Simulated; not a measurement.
**Single-point calculation of TaN**

System: TaN (2 atoms in the cell).
Method: DFT, PBE, plane waves, PAW, no spin polarisation.

The structure derives from an entry of the Crystallography Open Database. Some settings of this run were made unusual or wrong on purpose. Figures and captions count atoms from 1; the log counts them from 0 in places.

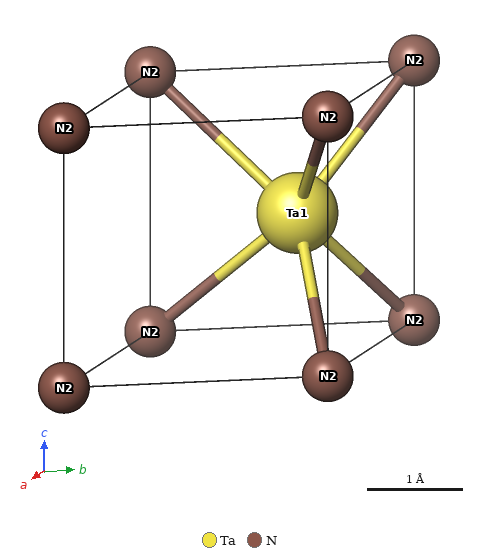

Fig. 1: The structure (ball-and-stick view of the cell of the calculation, seen slightly off an axis; atoms are numbered from 1 in the order of the input).

### Input file
```yaml
crystal:
  lattice:
    - [2.8318773236, 0.0, 0.0]
    - [-1.4159386618, 2.4524777026, 0.0]
    - [0.0, 0.0, 2.8008981839]
  atoms:
    - { symbol: Ta, position: [0.3333333333, 0.6666666667, 0.5] }
    - { symbol: "N", position: [0.0, 0.0, 0.0] }
basis:
  ecutwfc: 420
kpoints:
  mp_grid: { grid: [18, 18, 14] }
hamiltonian:
  xc: pbe
scf:
  occupations: { method: fermi_dirac, width: 5.0 }
  max_iter: 100
output:
  forces: true
  eigenvalues: true
  stress: true
```

Run on 1 thread of Intel Xeon @ 2.50GHz (Skylake/Cascade Lake), 189 GiB of memory available, shared host.

Run as:
```bash
dft run input.yaml --threads 1 --pin off --max-ram 3072MiB --backend cpu --events-out ev --progress --plain --runs-dir out
```

### The program's output
```
band count auto-derived: 47 (N_el = 18.0; filled up to band 9; 13 by the electrons, moments and atoms)
Engine: dft, x86_64-unknown-linux-gnu
Pseudopotentials: kind: paw
Pseudopotential: Ta, paw, valence charge 13, recommended cutoff 420 eV (normal), Ta.paw
Pseudopotential: N, paw, valence charge 5, recommended cutoff 420 eV (normal), N.paw
Functional definition: PBE
  parameter kappa = 0.804
  parameter beta = 0.06672455060314922
  exchange = pbe_x(kappa = kappa, mu = beta*pi^2/3)
  correlation = pbe_c(beta = beta)
Crystal: 2 atoms, lattice volume = 19.453 Å³
Basis set: ecut = 420 eV, 405 PW (Γ), exchange–correlation on 40×40×40 points (8 copies of the dense FFT grid, shifted against one another)
Bands: 47, of which v1, the nominal top of the filled ones, is band 9 counted from 1 (8 counted from 0)
Symmetry: 12 space group operations
Space group: P-6m2 (ITA 187), of the structure as read, at distance tolerance 2.7e-5 Å
k-points: 296 of 4536 (time reversal used)
Non-local potential: Ta, projectors of the file, l = 0: 3, l = 1: 2, l = 2: 2, l = 3: 1
Non-local potential: N, projectors of the file, l = 0: 2, l = 1: 2, l = 2: 1
PAW form: soft (Blöchl's): semilocal exchange-correlation on the pseudo side does not see the compensation charge
PAW one-centre angular grid: Ta, 590 points (default); XC on 64 Gauss nodes
PAW one-centre angular grid: N, 110 points (default); XC on 64 Gauss nodes
Initial density: superposition of atomic densities (neutral atoms: chi_scale 0, normalization atom), corrected by the library's trained network
Initial wavefunctions: pseudopotential atomic-orbital guess
Functional: x = pbe(κ = 0.804, μ = 0.2195149727645171), c = pbe(β = 0.06672455060314922)
SCF iter   1: F=—  HF=-10348.358549 eV  |F-HF|=—  |Δ(HF+E_count)|=         —  Δρ=9.73e-2  dr2=2.37e0  ethr=1.77e-3  ⟨swp⟩=4.5  Hψ=52949  notcnv=0
preconditioner: auto → none  [metal: Δε(μ)=0.008 eV  Ē_g=48.256 eV  σ=5.000 eV  W_gap=0.00  n_scr=8 (ndim 8)  ℏωp=26.6 eV  f_vac=0.000  D(μ)=0.73/eV (n_scr^D=8)  sad-step TF]
SCF iter   2: F=—  HF=-10347.992422 eV  |F-HF|=—  |Δ(HF+E_count)|=   3.66e-1  Δρ=7.05e-2  dr2=1.26e0  ethr=1.77e-3  ⟨swp⟩=1.0  Hψ=16280  notcnv=0
SCF iter   3: F=—  HF=-10347.624611 eV  |F-HF|=—  |Δ(HF+E_count)|=   3.68e-1  Δρ=6.90e-3  dr2=9.58e-3  ethr=1.77e-3  ⟨swp⟩=1.0  Hψ=13912  notcnv=0
SCF iter   4: F=—  HF=-10347.621007 eV  |F-HF|=—  |Δ(HF+E_count)|=   3.60e-3  Δρ=7.97e-4  dr2=2.61e-5  ethr=5.32e-5  ⟨swp⟩=1.0  Hψ=16024  notcnv=0
SCF iter   5: F=—  HF=-10347.620997 eV  |F-HF|=—  |Δ(HF+E_count)|=   1.02e-5  Δρ=7.08e-5  dr2=5.49e-7  ethr=1.45e-7  ⟨swp⟩=2.0  Hψ=23153  notcnv=0
SCF iter   6: F=-10347.620997 eV  HF=-10347.620997 eV  |F-HF|=1.26e-8  |Δ(HF+E_count)|=   3.43e-8  Δρ=1.10e-5  dr2=2.16e-8  ethr=5.56e-10  ⟨swp⟩=7.6  Hψ=57518  notcnv=0
SCF 1 converged in 6 iterations: F = -10347.620997 eV  dr2 = 2.16e-8
  greatest PAW one-centre occupation: 0.999 electrons in one spin orbital (limit 2), on the Ta atom at site 0 (counted from 0), in its partial waves of l = 0
SCF converged after 6 iterations
Free energy (F): -10347.620997 eV
Harris-Foulkes:  -10347.620997 eV  (|F-HF|=1.26e-8)
Internal energy: -10291.114521 eV  (E = F + TS)
E sigma→0 (E₀):  -10319.367759 eV
Entropy (-TS):   -56.506476 eV (-28253.238 meV/atom)
Fermi energy:    21.929376 eV
--- Per-component energies (eV) ---
  E_band       = 25.680539
  E_kinetic    = 539.071093
  E_local      = -550.181893  (includes V_loc(G=0)·N_el)
  E_nonlocal   = 67.376661
  E_hartree    = 195.328153
  E_xc         = -283.030088
  E_vxc        = -286.291222  (∫ρ·V_xc dr)
  E_paw        = -8527.138022  (= ΣΔE_a)
  E_vpaw       = -134.950086  (= ΣTr[D̂ρ^β])
  E_aug_tail   = 0.000315  (compensation charges beyond the density's cutoff)
  E_ewald      = -1732.540740
  E_smearing   = -56.506476  (= −TS)
  E_closure    = -0.000000  (closes the sum)
  Σ components = -10347.620997   (vs F -10347.620997, Δ=0.00e0)
--- Forces (eV/Å), atoms counted from 1 ---
  atom   1  Ta     0.00000000    -0.00000000     0.00000000
  atom   2  N      0.00000000    -0.00000000     0.00000000
  max |Σ_I F_I| component: 1.11e-16 eV/Å
--- Stress (GPa, compression-positive) ---
      237.816954       0.000000       0.000000
        0.000000     237.816954       0.000000
        0.000000       0.000000     262.641949
  P = ⅓ Tr σ = 246.0920 GPa (2460.920 kbar)
--- Band table (eV; the first three rows and the last of 296) ---
  k-point 0: bands = ["-43.7420", "-10.3181", "-10.0115", "-10.0115", "3.4243", "17.2377", "17.2377", "18.4462", "18.7171", "25.4338", "26.7968", "26.7968", "28.2092", "28.2092", "36.3187", "39.8019", "39.8019", "42.0905", "46.1503", "46.1503", "48.8768", "55.7381", "60.5085", "60.5085", "63.1225", "63.1225", "66.2945", "66.7115", "66.7115", "66.8411", "70.8433", "74.9344", "74.9344", "75.0533", "82.5821", "82.5821", "85.1049", "88.4145", "88.4145", "90.8771", "92.0217", "92.0217", "92.0515", "93.2086", "93.4430", "94.6614", "97.2509"]
  k-point 1: bands = ["-43.7379", "-10.4000", "-10.0054", "-10.0054", "3.5597", "17.2774", "17.2774", "17.6145", "19.5263", "25.5964", "26.2493", "26.2493", "28.5309", "28.5309", "36.5516", "39.8761", "39.8761", "41.5545", "46.6711", "46.6711", "49.4956", "54.7244", "60.4239", "60.4239", "63.1213", "63.1213", "66.0968", "66.4466", "66.4466", "66.7500", "70.9013", "75.0525", "75.0525", "76.3036", "82.0128", "82.0128", "84.3810", "88.9584", "88.9584", "90.2066", "90.7592", "90.7592", "91.0033", "92.7480", "95.0917", "95.5179", "95.9639"]
  k-point 2: bands = ["-43.7264", "-10.6229", "-9.9881", "-9.9881", "3.9424", "16.5780", "17.3880", "17.3880", "20.5451", "25.3194", "25.3194", "26.0453", "28.7727", "28.7727", "37.1651", "40.2984", "40.2984", "40.4169", "48.0383", "48.0383", "50.7680", "52.3580", "60.0885", "60.0885", "63.0090", "63.0090", "65.4861", "66.0017", "66.0017", "66.7115", "71.0701", "75.0494", "75.0494", "79.2369", "80.9181", "80.9182", "82.9355", "88.0499", "88.4132", "88.4132", "89.7987", "89.8821", "89.8821", "92.5749", "92.7591", "92.7591", "96.0986"]
  k-point 295: bands = ["-43.5090", "-11.2019", "-11.0117", "-10.8660", "5.4322", "13.1306", "15.3573", "18.0087", "22.9077", "28.6411", "29.3835", "30.6814", "30.9403", "33.6897", "36.1845", "36.5590", "37.4577", "42.2300", "48.4319", "52.0210", "53.3511", "54.1274", "56.7118", "57.6218", "59.6903", "60.2039", "60.3060", "61.3266", "61.9602", "64.2741", "67.4599", "71.4140", "71.7733", "73.0215", "73.0880", "73.2051", "77.2583", "82.1477", "87.2684", "89.4123", "90.8165", "90.8806", "91.3466", "92.2624", "93.0249", "97.3847", "97.4657"]
```

### What the run reported

| quantity | value |
| --- | --- |
| outcome | converged |
| space group (tolerance 0.01 Å) | P-6m2 (187) |
| electrons treated | 18 |
| free energy | −10347.6210 eV |
| Fermi energy | 21.929 eV |
| gap on the k-point mesh | none (metallic) |
| pressure | 246.09 GPa |
| largest force (length of the vector) | under 0.001 eV/Å |
| wall time | 60 s |
| peak memory | 0.54 GiB |

### Diagnosis

The input was spoiled on purpose: a smearing of electronvolts (`scf.occupations`). So wide a smearing fills empty bands and washes out gaps and moments. The run converged all the same; its numbers are those of the faulty input and shouldn't be used. Results for this metal are sensitive to the k-point mesh.
